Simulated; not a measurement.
**Al2Cu: density, localisation and related maps**

The calculation's input:

```
crystal:
  lattice:
    - [-3.0867, 3.0867, 2.4412820339]
    - [3.0867, -3.0867, 2.4412820339]
    - [3.0867, 3.0867, -2.4412820339]
  atoms:
    - { symbol: Al, position: [0.1587211657, 0.6587211657, 0.8174423314] }
    - { symbol: Al, position: [0.6587211657, 0.8412788343, 0.5] }
    - { symbol: Al, position: [0.8412788343, 0.3412788343, 0.1825576686] }
    - { symbol: Al, position: [0.3412788343, 0.1587211657, 0.5] }
    - { symbol: Cu, position: [0.75, 0.75, 0.0] }
    - { symbol: Cu, position: [0.25, 0.25, 0.0] }
basis:
  ecutwfc: 520.0
kpoints:
  mp_grid: { grid: [10, 10, 10] }
hamiltonian:
  xc: pbe
  pseudopotentials: { kind: paw, paw: { folder: soft_1 } }
scf:
  occupations: { method: gaussian, width: 0.15 }
output:
  forces: true
  stress: true
  eigenvalues: true
  write_density: true
  write_potential: true
  elf: true
  volumetric_format: npy
```

Launched as:

```sh
dft run input.yaml --threads 4 --pin off --max-ram 8192MiB --backend cpu --events-out ev --progress --plain --runs-dir out
```

Below, planes, directions and counts refer to the conventional cell (a = 6.17 Å, b = 6.17 Å, c = 4.88 Å, α = 90.00°, β = 90.00°, γ = 90.00°).

Space group I4/mcm; a point of a scan over the structure, not its minimum; computed pressure about −4 GPa in this cell; computed without spin polarisation; PAW files of the earlier set (soft_1).

The calculation used an electronic-structure code, DFT PBE, scalar-relativistic, plane waves, PAW.

In a PAW calculation such maps are meaningful between the atoms, not at the nuclei.

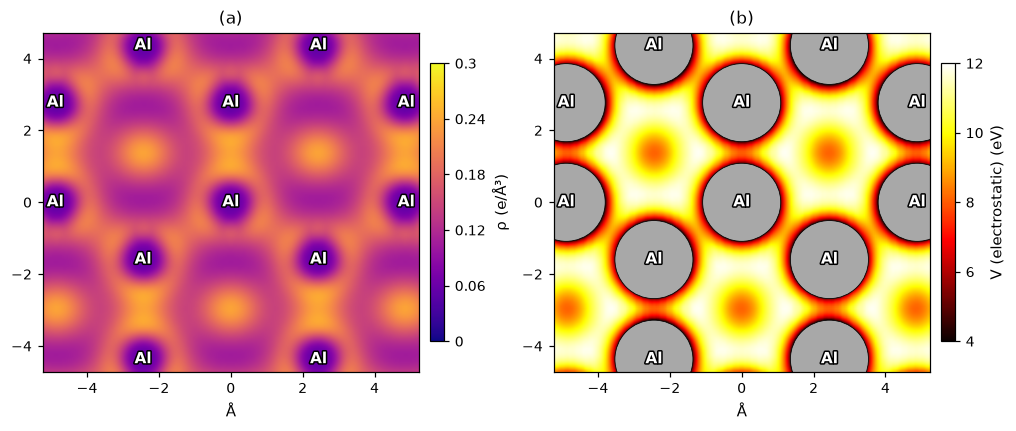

Figure 1. (a) valence charge density (pseudo); (b) electrostatic potential (local pseudopotential plus Hartree) felt by an electron on the (110) plane of the conventional cell. Grey discs cover the atomic cores in the potential map.

**Interpret the plot.**

The section cuts through Al sites.
Al–Al (2.77 Å): the density is about 0.24 e/Å³ at the midpoint.
Al–Al (2.92 Å): the density is about 0.19 e/Å³ at the midpoint.
Between the atoms the lowest density in this plane is 0.11 e/Å³.
Outside the cores the potential energy rises away from the atoms and is highest about 1.8 Å from the nearest atoms; its zero is arbitrary.

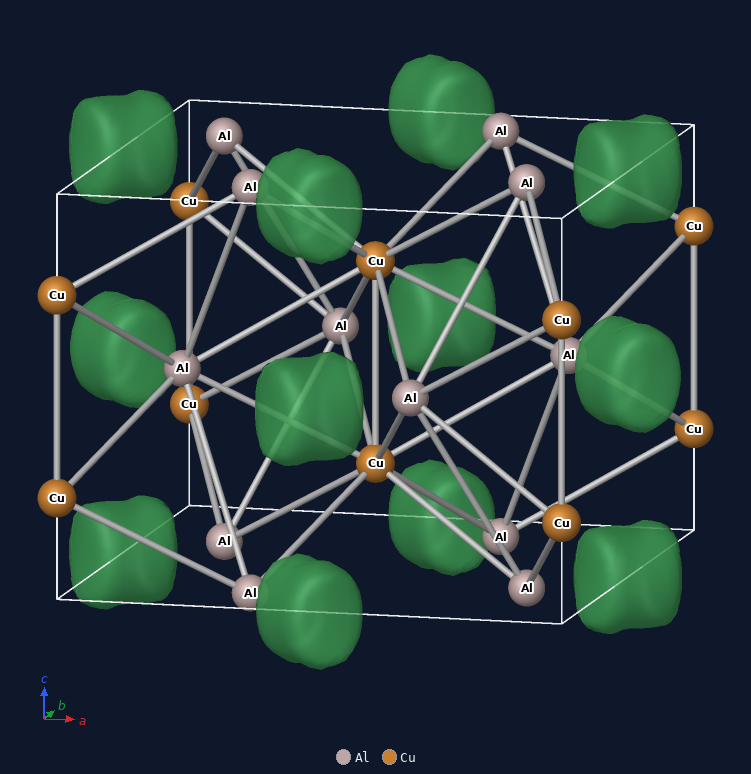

Figure 2. Isosurface of the electron localisation function at 0.7 (green), seen slightly off an axis. Core shells and regions of very low density are left out. Sticks mark near contacts.

**Describe the localisation domains.**

The surface consists of four regions between bonded Al–Al atoms, counted in one cell of 12 atoms. Any copies at cell faces, edges or corners count once. Profiles from the grid: Cu–Cu (2.44 Å): the ELF is about 0.25 at the midpoint; no localised pair shows between them. Al–Cu (2.62 Å): the ELF is about 0.45 at the midpoint.

**Does the calculation give a band gap?**

It is metallic or semimetallic at this level of theory: no gap opens.

Timing: the PBE single point behind this (6 atoms in its input) needed 4.4 s on 4 threads of Intel Xeon 6975P-C (Granite Rapids), with a peak memory of 0.69 GiB. The host was shared, and the program was a development build.
